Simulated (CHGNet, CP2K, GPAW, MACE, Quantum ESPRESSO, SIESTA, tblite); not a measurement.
**TiSi2(101) slab (72 atoms) in CP2K**

How do the settings of CP2K change the result for TiSi2(101) slab (72 atoms)? A plane-wave run serves as the yardstick.

Main program and level: CP2K 2026.2; the method is named at each step.

The database entry behind the starting cell is an old determination (1939), so it need not match the best structure at ambient conditions.

## (1) The starting structure

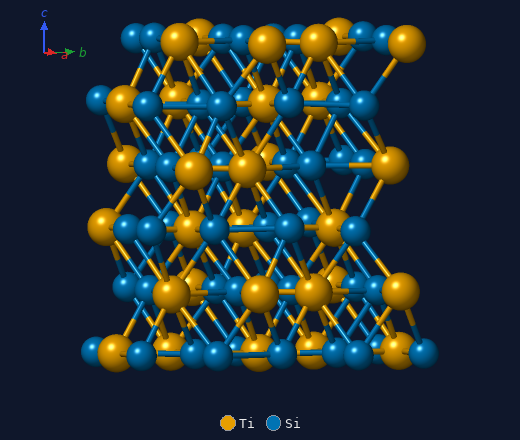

The starting structure, seen from the side, with the c axis up (titanium orange, silicon blue). Some periodic images of atoms are drawn too.

The cell holds 72 atoms: 24 Ti and 48 Si. Cell: a = 8.236 Å, b = 9.768 Å, c = 24.411 Å, α = 90.0°, β = 90.0°, γ = 90.0°. It derives from TiSi2 (Fddd (measured, COD)). Fddd (COD entry) TiSi2 (cell 4.773, 8.236, 8.523, 90, 90, 90), (101) slab of 3 repeat layers, 1 x 1 surface cells, 14 Å of vacuum; atoms within 3.5 Å of the bottom held; every coordinate displaced by a Gaussian of 0.03 Å. Then every atom was moved at random, 0.02 Å r.m.s. a Cartesian component. Vacuum lies along c.

The yardstick, on the same geometry:

| Quantity | Value |
| --- | --- |
| method | Kohn-Sham DFT, PBE, SSSP efficiency 1.3.0 pseudopotentials, plane waves (Quantum ESPRESSO 7.5); sssp-pbe-1.3.0-efficiency, cutoffs 45/360 Ry, Γ point |
| r.m.s. force component | 0.4693 eV/Å |
| longest force | 2.126 eV/Å |
| time | 5.7 min on 4 MPI ranks of Arm Neoverse V2, shared host |
| CPU time | 23 min |

## (2) PBE, DZVP-MOLOPT-SR, 800/50 Ry, diagonalisation

Method: Kohn-Sham DFT, PBE, GTH-PBE pseudopotentials, Gaussian and plane waves, DZVP-MOLOPT-SR-GTH, diagonalisation.

input.inp reads:

```
&GLOBAL
  PROJECT cell
  RUN_TYPE ENERGY_FORCE
  PRINT_LEVEL LOW
&END GLOBAL
&FORCE_EVAL
  METHOD QS
  &DFT
    BASIS_SET_FILE_NAME BASIS_MOLOPT
    POTENTIAL_FILE_NAME GTH_POTENTIALS
    &MGRID
      CUTOFF 800
      REL_CUTOFF 50
      NGRIDS 5
    &END MGRID
    &QS
      EPS_DEFAULT 1.0E-12
    &END QS
    &SCF
      SCF_GUESS ATOMIC
      EPS_SCF 5.0E-06
      MAX_SCF 200
      ADDED_MOS 42
      &DIAGONALIZATION
        ALGORITHM STANDARD
      &END DIAGONALIZATION
      &SMEAR ON
        METHOD FERMI_DIRAC
        ELECTRONIC_TEMPERATURE [K] 580
      &END SMEAR
      &MIXING
        METHOD BROYDEN_MIXING
        ALPHA 0.2
        NBROYDEN 12
        BETA 0.05
      &END MIXING
      &PRINT
        &RESTART OFF
        &END RESTART
      &END PRINT
    &END SCF
    &XC
      &XC_FUNCTIONAL PBE
      &END XC_FUNCTIONAL
    &END XC
    &PRINT
      &MULLIKEN ON
      &END MULLIKEN
      &HIRSHFELD ON
        SHAPE_FUNCTION DENSITY
      &END HIRSHFELD
      &MO ON
        EIGENVALUES T
        OCCUPATION_NUMBERS T
        MO_INDEX_RANGE 229 252
        &EACH
          QS_SCF 0
        &END EACH
        ADD_LAST NUMERIC
      &END MO
    &END PRINT
  &END DFT
  &SUBSYS
    &CELL
      A 8.23600 0.00000 0.00000
      B 0.00000 9.76847 0.00000
      C 0.00000 0.00000 24.41112
    &END CELL
    &TOPOLOGY
      COORD_FILE_NAME structure.xyz
      COORD_FILE_FORMAT XYZ
    &END TOPOLOGY
    &KIND Ti
      BASIS_SET DZVP-MOLOPT-SR-GTH-q12
      POTENTIAL GTH-PBE-q12
    &END KIND
    &KIND Si
      BASIS_SET DZVP-MOLOPT-SR-GTH-q4
      POTENTIAL GTH-PBE-q4
    &END KIND
  &END SUBSYS
  &PRINT
    &FORCES ON
    &END FORCES
  &END PRINT
&END FORCE_EVAL
```

structure.xyz reads:

```xyz
72

Ti 2.04788 2.42151 6.99379
Ti 6.16934 1.27586 9.02919
Ti 2.07868 7.36220 6.98939
Ti 6.14850 6.19819 9.05848
Ti 0.03385 8.61003 9.12683
Ti 4.05607 9.74131 7.01991
Ti 0.00239 3.74719 9.07337
Ti 4.08794 4.89576 6.99159
Si 4.76650 2.49116 6.99525
Si 3.43425 1.29803 9.09241
Si 4.84763 7.37119 7.00257
Si 3.45467 6.21275 9.05164
Si 5.44762 8.62507 9.08680
Si 6.86380 0.03849 7.01234
Si 5.48724 3.78167 9.09387
Si 6.89254 4.88746 7.03187
Si 0.68145 6.15716 9.12976
Si 7.61591 7.33153 6.99769
Si 0.70154 1.31181 9.11780
Si 7.57144 2.47934 7.00404
Si 1.37772 4.89811 6.96547
Si 2.72266 3.81332 9.08924
Si 1.36396 0.03565 6.98939
Si 2.71541 8.65272 9.12292
Ti 2.05620 0.19224 11.16369
Ti 6.18128 8.83890 13.26159
Ti 2.07663 4.95711 11.08436
Ti 6.22114 3.88092 13.18200
Ti 0.04299 6.31766 13.22839
Ti 4.17870 7.47640 11.14026
Ti 8.20075 1.47064 13.19299
Ti 4.16165 2.56461 11.12732
Si 4.80324 0.16079 11.17028
Si 3.43779 8.75636 13.22839
Si 4.71980 5.01836 11.19592
Si 3.41638 3.83813 13.18396
Si 5.50445 6.29685 13.25670
Si 6.87558 7.44348 11.10145
Si 5.49778 1.42883 13.24523
Si 6.83539 2.57614 11.19616
Si 0.73531 3.89733 13.31944
Si 7.56584 4.95388 11.24181
Si 0.64875 8.80344 13.27794
Si 7.56477 0.17417 11.20031
Si 1.34807 2.59392 11.16101
Si 2.78962 1.44866 13.24840
Si 1.40391 7.40958 11.24254
Si 2.66830 6.27292 13.23620
Ti 2.01642 7.56568 15.30406
Ti 6.20830 6.35595 17.36802
Ti 2.07803 2.65448 15.36314
Ti 6.18244 1.54693 17.43540
Ti 0.03204 3.98456 17.38389
Ti 4.15704 5.13665 15.28844
Ti 8.21467 8.83832 17.36949
Ti 4.06760 0.25945 15.31529
[... 12 atom lines left out ...]
Si 1.39485 0.19771 15.36265
Si 2.68205 8.90035 17.45639
Si 1.30178 5.12493 15.26183
Si 2.76828 4.02744 17.41904
```

Command:

```sh
$ OMP_NUM_THREADS=1 mpirun -np 4 cp2k.psmp -i input.inp > output.txt
```

Numbers of over 12 decimals in the logs are rounded to 6 here.

What it wrote:

```text
CP2K| version string:                                       CP2K version 2026.2
 CP2K| Input file name                                                 input.inp
 GLOBAL| Basis set file name                                        BASIS_MOLOPT
 GLOBAL| Potential file name                                      GTH_POTENTIALS
 GLOBAL| Run type                                                   ENERGY_FORCE
 GLOBAL| Total number of message passing processes                             4
 GLOBAL| Number of threads for this process                                    1
 TOTAL NUMBERS AND MAXIMUM NUMBERS
  Total number of            - Atomic kinds:                                   2
                             - Atoms:                                         72
                             - Shell sets:                                    72
                             - Shells:                                       432
                             - Primitive Cartesian functions:                336
                             - Cartesian basis functions:                   1416
                             - Spherical basis functions:                   1248
  Maximum angular momentum of- Orbital basis functions:                        3
                             - Local part of the GTH pseudopotential:          2
                             - Non-local part of the GTH pseudopotential:      3
 SCF PARAMETERS         Density guess:                                    ATOMIC
                        max_scf:                                             200
                        eps_scf:                                        5.00E-06
                        added MOs                                        42    0
                        Mixing method:                            BROYDEN_MIXING
                                                charge density mixing in g-space
                        Smear method:                                FERMI_DIRAC
                        Electronic temperature [K]:                        580.0
                        Electronic temperature [a.u.]:                  1.84E-03
                        Accuracy threshold:                             1.00E-10
 Extrapolation method: initial_guess
 Number of electrons:                                                        480
 Number of occupied orbitals:                                                240
 Number of molecular orbitals:                                               282
 Number of orbital functions:                                               1248
 Number of independent orbital functions:                                   1248
 SCF WAVEFUNCTION OPTIMIZATION
  Step     Update method      Convergence         Total energy    Change
     1 NoMix/Diag. 0.20E+00     1.92176523     -1601.2575666785 -1.60E+03
     2 Broy./Diag. 0.20E+00     1.27898606     -1585.3885762229  1.59E+01
     3 Broy./Diag. 0.20E+00     1.31101084     -1572.2516116348  1.31E+01
     4 Broy./Diag. 0.20E+00     0.43412059     -1607.4162203859 -3.52E+01
[...]
34 Broy./Diag. 0.20E+00     0.00000621     -1586.3603395232  2.47E-06
    35 Broy./Diag. 0.20E+00     0.00000332     -1586.3603475092 -7.99E-06
  *** SCF run converged in    35 steps ***
  Electronic density on regular grids:       -479.9999999999        0.0000000001
  Core density on regular grids:              479.9999999995       -0.0000000005
  Total charge density on r-space grids:       -0.0000000004
  Total charge density g-space grids:          -0.0000000004
  Overlap energy of the core charge distribution:               5.63e-12
  Self energy of the core charge distribution:              -3057.961532
  Core Hamiltonian energy:                                    759.582313
  Hartree energy:                                             948.060449
  Exchange-correlation energy:                               -236.031613
  Electronic entropic energy:                                  -0.00996341
  Fermi energy:                                                 0.130455
  Total energy:                                             -1586.360348
  Total energy (extrapolated to T->0):                      -1586.355366
 MO| EIGENVALUES AND OCCUPATION NUMBERS
 MO|
 MO|  Index      Eigenvalue [a.u.]        Eigenvalue [eV]             Occupation
 MO|    229               0.108794               2.960437               1.999985
 MO|    230               0.110352               3.002830               1.999965
 MO|    231               0.111141               3.024314               1.999946
[...]
MO|    251               0.154775               4.211649               0.000004
 MO|    252               0.154937               4.216042               0.000003
 MO| Sum:                                                             480.000000
 MO| E(Fermi):            0.130455 a.u.          3.549873 eV
 !-----------------------------------------------------------------------------!
                     Mulliken Population Analysis
 #  Atom  Element  Kind  Atomic population                           Net charge
       1     Ti       1         11.878959                              0.121041
       2     Ti       1         11.997135                              0.002865
       3     Ti       1         11.863381                              0.136619
[...]
71     Si       2          4.056326                             -0.056326
      72     Si       2          3.993017                              0.006983
 # Total charge                            480.000000                  0.000000
 !-----------------------------------------------------------------------------!
 !-----------------------------------------------------------------------------!
                           Hirshfeld Charges
  #Atom  Element  Kind  Ref Charge     Population                    Net charge
      1       Ti     1      12.000         11.907                         0.093
      2       Ti     1      12.000         12.014                        -0.014
      3       Ti     1      12.000         11.905                         0.095
[...]
71       Si     2       4.000          4.013                        -0.013
     72       Si     2       4.000          4.008                        -0.008
  Total Charge                                                           -0.000
 !-----------------------------------------------------------------------------!
 ENERGY| Total FORCE_EVAL ( QS ) energy [hartree]          -1586.360360
 FORCES| Atomic forces [hartree/bohr]
 FORCES|   Atom     x               y               z               |f|
 FORCES|      1  7.14303006E-04  1.28442306E-02 -5.58596101E-03   1.40245303E-02
 FORCES|      2 -4.27825236E-03  2.08207612E-02  1.36333789E-02   2.52522585E-02
 FORCES|      3 -2.83572200E-03 -2.95663540E-04 -2.30299683E-03   3.66504169E-03
[...]
FORCES|     71  1.25356593E-02  6.56518248E-04  1.77192624E-02   2.17151107E-02
 FORCES|     72 -3.27963259E-03  3.57873421E-04  2.78739144E-03   4.31898303E-03
 FORCES| Sum     1.75491865E-05  5.58332565E-06  1.79082025E-05
 FORCES| Total atomic force                                       2.56875687E-05
```

Banners, paths, timers and routine set-up lines are dropped from the logs unmarked, and long logs keep their key lines alone; longer cuts are marked.

Against the reference:

| Property | Result |
| --- | --- |
| r.m.s. force component | 0.4691 eV/Å |
| r.m.s. difference of force components | 24.91 meV/Å |
| longest difference of force vectors | 68.37 meV/Å |
| force difference over r.m.s. force | 5.309 % |
| slope of forces against the reference's | 0.9983 |
| correlation of force components | 0.9986 |

Length of the force difference by element (eV/Å):

```tsv
element	atoms	mean	most
Si	48	0.042	0.068
Ti	24	0.030	0.067
```

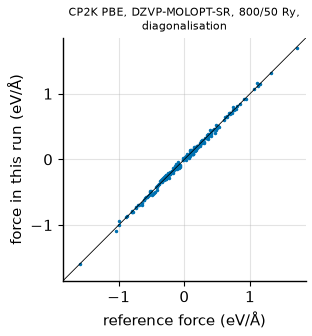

Force components against those of the reference; the line marks equality.

A closer look about Ti8, whose charge lies farthest from its element's mean: 11 atoms, nearest first, numbered in the order of the input, with positions taken from that point.

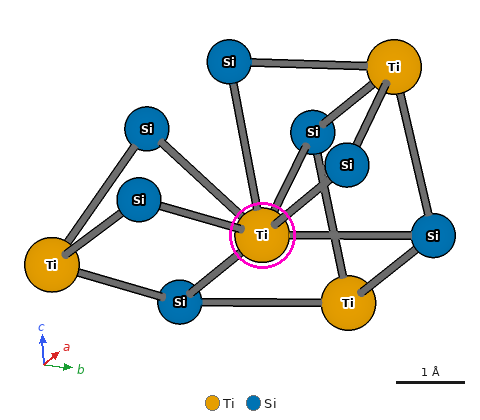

The atoms of the table, within 3.2 Å (arrows a, b, c point along x, y, z); some may hide others; the central atom is ringed.

```tsv
atom	x	y	z	distance (Å)	Hirshfeld charge (e)	Fx	Fy	Fz (eV/Å)
Ti8	0.00	0.00	0.00	0.00	0.10	0.39	0.46	-0.55
Si9	0.68	-2.40	0.00	2.50	-0.05	0.02	-0.33	0.31
Si12	-0.63	1.32	2.06	2.53	0.00	-0.14	0.15	0.08
Si11	0.76	2.48	0.01	2.59	-0.05	-0.13	-0.25	0.08
Si21	-2.71	0.00	-0.03	2.71	-0.05	-0.13	0.09	0.36
Si22	-1.37	-1.08	2.10	2.73	0.00	0.27	-0.78	-0.94
Si15	1.40	-1.11	2.10	2.76	-0.01	0.06	-0.53	-0.30
Si16	2.80	-0.01	0.04	2.80	-0.01	-0.41	-0.30	-0.51
Ti3	-2.01	2.47	0.00	3.18	0.10	-0.15	-0.02	-0.12
Ti4	2.06	1.30	2.07	3.20	-0.02	0.32	0.27	-0.01
Ti1	-2.04	-2.47	0.00	3.21	0.09	0.04	0.66	-0.29
```

Forces lie 5.3 % from the reference's.

## (3) PBE, SZV-MOLOPT-SR, 800/50 Ry, diagonalisation

Method: Kohn-Sham DFT, PBE, GTH-PBE pseudopotentials, Gaussian and plane waves, SZV-MOLOPT-SR-GTH, diagonalisation.

Changes to input.inp since step 2:

```diff
@@ -22,3 +22,3 @@
       MAX_SCF 200
-      ADDED_MOS 42
+      ADDED_MOS 36
       &DIAGONALIZATION
@@ -73,3 +73,3 @@
     &KIND Ti
-      BASIS_SET DZVP-MOLOPT-SR-GTH-q12
+      BASIS_SET SZV-MOLOPT-SR-GTH-q12
       POTENTIAL GTH-PBE-q12
@@ -77,3 +77,3 @@
     &KIND Si
-      BASIS_SET DZVP-MOLOPT-SR-GTH-q4
+      BASIS_SET SZV-MOLOPT-SR-GTH-q4
       POTENTIAL GTH-PBE-q4
```

structure.xyz is that of step 2.

Command:

```sh
$ OMP_NUM_THREADS=2 cp2k.psmp -i input.inp > output.txt
```

What it wrote:

```text
CP2K| version string:                                       CP2K version 2026.2
 CP2K| Input file name                                                 input.inp
 GLOBAL| Basis set file name                                        BASIS_MOLOPT
 GLOBAL| Potential file name                                      GTH_POTENTIALS
[... lines left out ...]
                        Smear method:                                FERMI_DIRAC
[... lines left out ...]
 Number of electrons:                                                        480
[... lines left out ...]
  Step     Update method    Convergence         Total energy    Change
[... lines left out ...]
  *** SCF run converged in    36 steps ***
[... lines left out ...]
  Fermi energy:                                                 0.182297
  Total energy:                                             -1582.377708
  Total energy (extrapolated to T->0):                      -1582.373765
[... lines left out ...]
 MO| E(Fermi):            0.182297 a.u.          4.960547 eV
[... lines left out ...]
     72       Si     2       4.000          4.032                        -0.032
  Total Charge                                                           -0.000
 !-----------------------------------------------------------------------------!
 ENERGY| Total FORCE_EVAL ( QS ) energy [hartree]          -1582.377749
 FORCES| Atomic forces [hartree/bohr]
 FORCES|   Atom     x               y               z               |f|
 FORCES|      1 -6.24484635E-03  1.47547904E-02 -8.54401355E-03   1.81577012E-02
 FORCES|      2 -7.10531630E-03  2.32436388E-02  1.57132142E-02   2.89423110E-02
 FORCES|      3 -1.05974998E-02  1.31770181E-03 -4.65760649E-03   1.16506068E-02
[...]
FORCES|     71  2.08204098E-02  3.05084512E-03  2.27808466E-02   3.10123216E-02
 FORCES|     72  1.60615564E-03 -7.58060605E-03  1.75106420E-02   1.91485746E-02
 FORCES| Sum     1.15276078E-05  2.50404227E-06  3.51499764E-05
 FORCES| Total atomic force                                       3.70766343E-05
```

Compared with the plane-wave run:

| Property | Result |
| --- | --- |
| r.m.s. force component | 0.6069 eV/Å |
| r.m.s. difference of force components | 344.4 meV/Å |
| longest difference of force vectors | 1314 meV/Å |
| force difference over r.m.s. force | 73.4 % |
| slope of forces against the reference's | 1.067 |
| correlation of force components | 0.825 |

This is a coarse setting, run to see what it loses.

Against the first run (5.3 %), the force difference from the reference is 73 %, with 432 basis functions against 1248: the smaller basis costs accuracy.

## (4) The ladder

Differences are against the plane-wave reference, forces as r.m.s. over components; share is that over the reference's r.m.s. force, slope the least-squares factor from reference forces to these. Total energies of different programs have different zeros and aren't compared.

```tsv
run	Δ force, r.m.s. (meV/Å)	share (%)	slope	cores	CPU time	memory (GiB)
reference	-	-	-	4	23 min	5.1
CP2K PBE, DZVP-MOLOPT-SR, 800/50 Ry, diagonalisation	24.9	5.31	0.998	4	-	-
CP2K PBE, SZV-MOLOPT-SR, 800/50 Ry, diagonalisation (coarse)	344	73.4	1.067	2	-	-
```

Rows marked coarse were listed beforehand as settings not expected to be converged; some can still land near the reference.

CPU time is summed over cores on a shared host, where runs went side by side, so it is rough. Memory under MPI is the largest rank's times the ranks.

A second geometry, displaced anew (every atom was moved at random, 0.06 Å r.m.s. a Cartesian component), gives an energy difference that all programs can be tested on. The reference puts it at 33.88 meV/atom.

```tsv
run	energy less the first geometry's (meV/atom)	error (meV/atom)	force share at the second geometry (%)
CP2K PBE, DZVP-MOLOPT-SR, 800/50 Ry, diagonalisation	33.82	-0.0693	3.17
CP2K PBE, SZV-MOLOPT-SR, 800/50 Ry, diagonalisation	38.98	5.10	48.1
```

## (5) Summary of results

```json
{
  "nearest in forces": "CP2K PBE, DZVP-MOLOPT-SR, 800/50 Ry, diagonalisation, 5.3 %"
}
```

In words: The PBE run in local orbitals, coarse settings apart, differs by 5.3 % (CP2K PBE, DZVP-MOLOPT-SR, 800/50 Ry, diagonalisation); basis, grid and potentials can all enter. Runs with settings chosen to be coarse differ by 73 % (CP2K PBE, SZV-MOLOPT-SR, 800/50 Ry, diagonalisation), their programs' other errors included: too far off to be of use. The energy difference between the two geometries, 33.9 meV/atom in the reference, is met best by CP2K PBE, DZVP-MOLOPT-SR, 800/50 Ry, diagonalisation (-0.0693) and worst by CP2K PBE, SZV-MOLOPT-SR, 800/50 Ry, diagonalisation (coarse) (+5.1). The electronic-structure runs sample only Γ, in a cell whose shortest periodic width is 8 Å, which is coarse for a cell with partly filled levels.

[Also dropped from logs without a mark: logging warnings of Python, and SIESTA's first energy breakdown and zero terms.]

[Logs are printed without paths, hosts, clocks, repeated set-up lines and the standing remarks that a program may print on its own settings, such as how far it seeks lower states.]

[Hosts, paths, dates, database ids (printed as entryN), source tags and the programs' standing remarks are cut or masked in the printed files.]
